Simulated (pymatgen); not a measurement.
# Which cubic lattice, and how large?

A cubic substance gives the powder pattern below with neutrons of 1.494 Å. The first six lines stand at 2θ = 17.66°, 20.41°, 29.03°, 34.18°, 35.75° and 41.51°. What is the lattice, and how long is the edge of its cell?

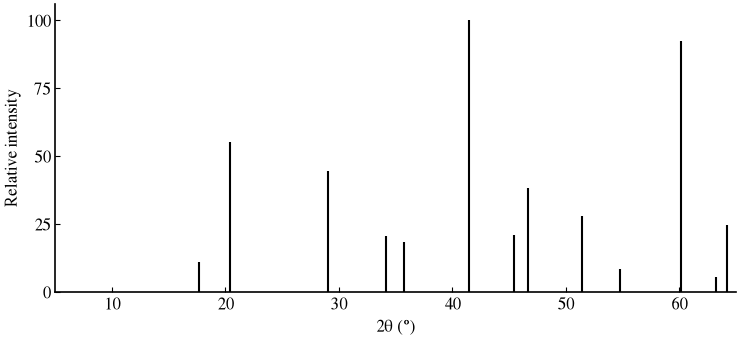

**Answer.**

For a cubic cell sin² θ = λ²(h² + k² + l²)/(4a²), so the values of sin² θ stand to each other as sums of three squares. Divided by the first they become whole only when multiplied by 3:

| 2θ (°) | sin² θ | ratio to the first | × 3 | hkl | a (Å) |
| --- | --- | --- | --- | --- | --- |
| 17.66 | 0.02356 | 1.000 | 3 | 111 | 8.429 |
| 20.41 | 0.03139 | 1.332 | 4 | 200 | 8.433 |
| 29.03 | 0.06282 | 2.666 | 8 | 220 | 8.430 |
| 34.18 | 0.08636 | 3.665 | 11 | 311 | 8.431 |
| 35.75 | 0.09421 | 3.998 | 12 | 222 | 8.431 |
| 41.51 | 0.12558 | 5.329 | 16 | 400 | 8.432 |

The sums 3, 4, 8, 11, 12, 16 belong to indices that are all even or all odd ((111), (200), (220), (311), (222), (400)), which marks a face-centred lattice. Each line then gives a = λ√(h² + k² + l²)/(2 sin θ); the mean is 8.431 Å. The pattern is a simulation for Ba₂DySbO₆, whose cell in it measures 8.431 Å. Lines under 1 % of the strongest are left out.

Run time: 3 s on 1 thread of Arm Neoverse N1, shared host (pymatgen, neutron powder pattern, Ba2DySbO6).
